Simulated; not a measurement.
# Atoms in HgSe

HgSe (space group P3₂21, No. 154); a = 4.260 Å and c = 9.667 Å. The picture shows the structure after relaxing cell and atoms with PBEsol.

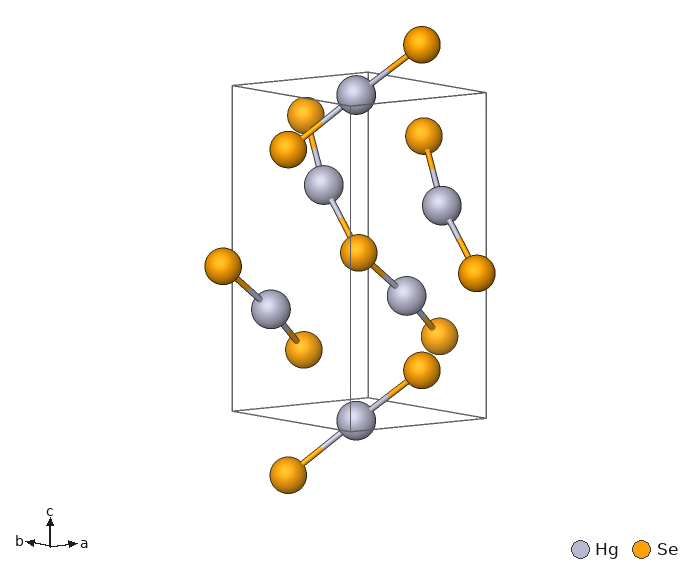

The frame is the conventional cell. Atoms beyond the cell are drawn where they complete the neighbours of those inside.

Around each Hg lie two Se, 2.54 Å away. Each Se is bound to two Hg. The bonds drawn link the atoms into chains.

With 3 formula units in a cell of 151.9 Å³ the density is 9.17 g/cm³. This is not the usual form of HgSe, which has the space group F4̄3m.

Run time: 2.4 min on 1 thread of Arm Neoverse V2, shared host (cell relaxation, PBEsol, HgSe, 6 atoms, k-mesh 7×7×3, cutoff 420 eV).
